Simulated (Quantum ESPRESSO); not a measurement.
BN (P6_3/mmc), N K edge of atom 1, with 3 B at 1.44 Å (trigonal planar, site symmetry -6m2). Method: Quantum ESPRESSO XSpectra, LDA, full core hole (charged cell), 16-atom cell with 5.0 Å between holes, 5×5×4 k points, dipole transitions, Lorentzian half width 0.3 eV up to 4 eV, rising linearly to 2.5 eV at 25 eV (counted from xe0, 1.4 eV below the zero used here).

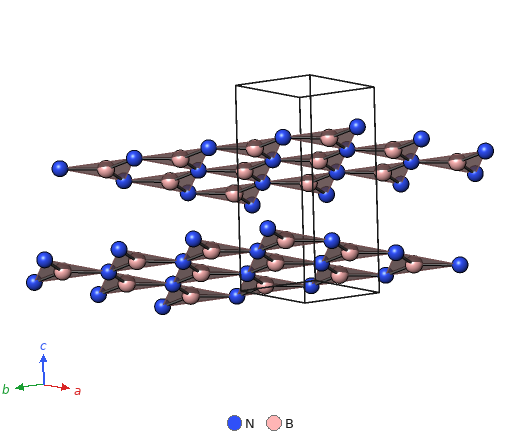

The structure (nitrogen blue, boron pink). 3×4×1 cells are drawn. Some periodic images of atoms are drawn too.

```
CELL_PARAMETERS angstrom
2.49824 0.00000 0.00000
-1.24912 2.16354 0.00000
0.00000 0.00000 6.63570
ATOMIC_POSITIONS crystal
N 0.66667 0.33333 0.25000
N 0.33333 0.66667 0.75000
B 0.66667 0.33333 0.75000
B 0.33333 0.66667 0.25000
```

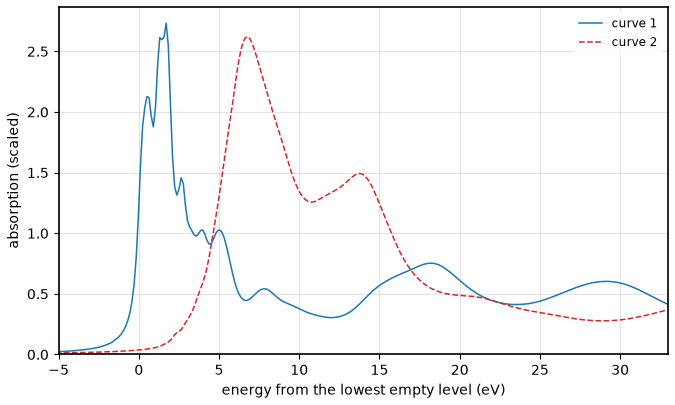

Energy from the lowest empty level; a common scale on which the isotropic spectrum has a mean of 1 over the first 20 eV.

The database entry behind the starting cell differs from later determinations by our own check (about 0.3 % short, minor phase), so it need not match the best structure at ambient conditions.

Q: The curves are for the electric vector along different Cartesian axes of the cell as given, averaged over the symmetry-equivalent atoms. Which is which?

Curve 1: along z (c), main maxima 0.5 eV (2.13), 1.7 eV (2.73) and 2.6 eV (1.46). Curve 2: along x (⊥ c) (the other in-plane axis gives the same curve within 3 %), main maxima 6.8 eV (2.62) and 13.7 eV (1.49). A K edge sees empty p states; at this planar three-fold site the curve for the electric vector normal to the plane peaks at 1.7 eV, where it is mainly π* that absorbs: that direction carries over 70 % of the weight there. Each direction probes the empty orbitals that point along it. The holes are only 5.0 Å apart, so the shape is probably not converged with cell size; no larger cell was run here. Lifetime broadening is put in by hand, and intensities beyond about 20 eV depend on it and on the partial waves; weight that the partial waves miss at high energy is lost.

Wall times in the study that this comes from, which may hold more runs than are used here (LDA, BN, cutoff 46 Ry), on shared hosts:

| program | run | atoms | k-mesh | core hole | hardware | wall time |
| --- | --- | --- | --- | --- | --- | --- |
| Quantum ESPRESSO's pw.x | SCF | 4 | 12×12×4 | – | 8 MPI ranks of Intel Xeon Platinum 8488C (Sapphire Rapids) | 3.8 s |
| Quantum ESPRESSO's pw.x | SCF | 16 | 4×4×3 | FCH | 8 MPI ranks of Intel Xeon Platinum 8488C (Sapphire Rapids) | 8.6 s |
| Quantum ESPRESSO's xspectra.x | a stored spectrum broadened anew | 16 | 5×5×4 | FCH | 1 thread of Intel Xeon Platinum 8488C (Sapphire Rapids) | 3.1 s |

Each time is that of one step. Some steps read the files of earlier runs, which need not all be listed here.

[Banner, clock and machine lines of the logs are left out without a mark of their own.]

[Logs are printed without paths, hosts, clocks, repeated set-up lines and the standing remarks that a program may print on its own settings, such as how far it seeks lower states.]

[Hosts, paths, dates, database ids (printed as entryN), source tags and the programs' standing remarks are cut or masked in the printed files.]

[Lists of maxima count a maximum above −3 eV only where it reaches 4 % of the highest in the window and stands out from its surroundings by 2 % of it (1.5 % where it reaches 55 %); shoulders and weaker maxima are passed over, and of the rest the first, up to two pre-edge ones and the few strongest are named.]

[This study's Quantum ESPRESSO runs used version 7.5.]
